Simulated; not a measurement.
# Single-point calculation of H$_{2}$SeCl (charge −1)

The run: single-point calculation of H$_{2}$SeCl, charge −1. Method and program: RKS HSE06 (plane-wave form)-D4/def2-TZVPPD.

The geometry is a complex of two molecules. The geometry comes from this level: PBE0-D4/def2-TZVP.

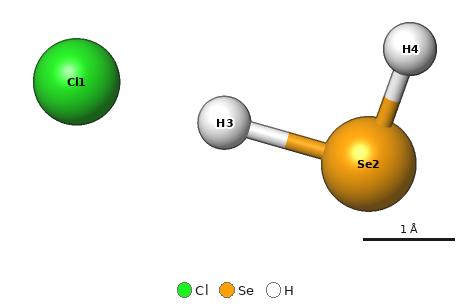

Figure 1. The structure as given in the input (ball-and-stick view, seen at a tilt; atoms are numbered from 1 in the order of the input). Bond lengths as drawn: H–Se 1.47 to 1.67 Å.

### Input
```yaml
crystal:
  periodic: [false, false, false]
  atoms:
    - {symbol: Cl, position_ang: [0.959569, -0.604351, -1.836993]}
    - {symbol: Se, position_ang: [-0.822142, 0.716854, 0.699570]}
    - {symbol: H, position_ang: [0.062564, 0.058913, -0.551630]}
    - {symbol: H, position_ang: [-0.199991, -0.171516, 1.689054]}
basis:
  gaussian: {orbitals: "def2-TZVPPD.json"}
total_charge: -1
hamiltonian: {xc: hse06, dispersion: d4}
```

Run on 2 CPU threads, shared host.

### What the program printed
```
Functional definition: HSE06
  name "HSE06"
  cite "Heyd, Scuseria & Ernzerhof, J. Chem. Phys. 118, 8207 (2003) doi:10.1063/1.1564060"
  cite "Krukau, Vydrov, Izmaylov & Scuseria, J. Chem. Phys. 125, 224106 (2006) doi:10.1063/1.2404663"
  cite "Heyd & Scuseria, J. Chem. Phys. 120, 7274 (2004) doi:10.1063/1.1668634"
  cite "Ernzerhof & Perdew, J. Chem. Phys. 109, 3313 (1998) doi:10.1063/1.476928"
  cite "Perdew, Burke & Ernzerhof, Phys. Rev. Lett. 77, 3865 (1996) doi:10.1103/PhysRevLett.77.3865"
  parent pbe
  parameter a = 0.25
  parameter omega = 0.11/bohr
  # The whole range is PBE's own exchange, as in plane waves. The composition of these papers is wPBEh.
  exchange = pbe_x - a*pbe_x_sr(omega) + a*exact_x_sr(omega)
  correlation = pbe_c
905 factors; their error is unknown
65 factors; integrals over basis functions are off by at most 5.9e-5 eV
mean field evaluation 1: about -77895.1352 eV, gradient 1.5e1 eV
mean field evaluation 2: about -77895.0719 eV, gradient 1.4e1 eV
mean field evaluation 4: about -77895.3814 eV, gradient 3.0e-1 eV
mean field evaluation 8: about -77895.7048 eV, gradient 5.5e-2 eV
mean field -77895.70479914 eV, -2862.6143517635 hartree, gradient 6.2e-5 eV, S^2 0.000000; 0 other end points of the search recorded, 0 dependent functions left out
reference -77895.70484997 eV, -2862.6143536311 hartree; 27, 27 occupied and 115, 115 virtual orbitals, 905 factors
Total energy: -77895.75645299 eV, -2862.6162500072 hartree
```

### Results in brief

```tsv
quantity	value
outcome	converged
total energy	−77895.7565 eV
mean-field energy	−77895.7048 eV
dispersion energy	−0.0516 eV
SCF solution under orbital rotations	stable
wall time	1.6 s (CPU time 2.8 s)
peak memory	0.32 GiB
```
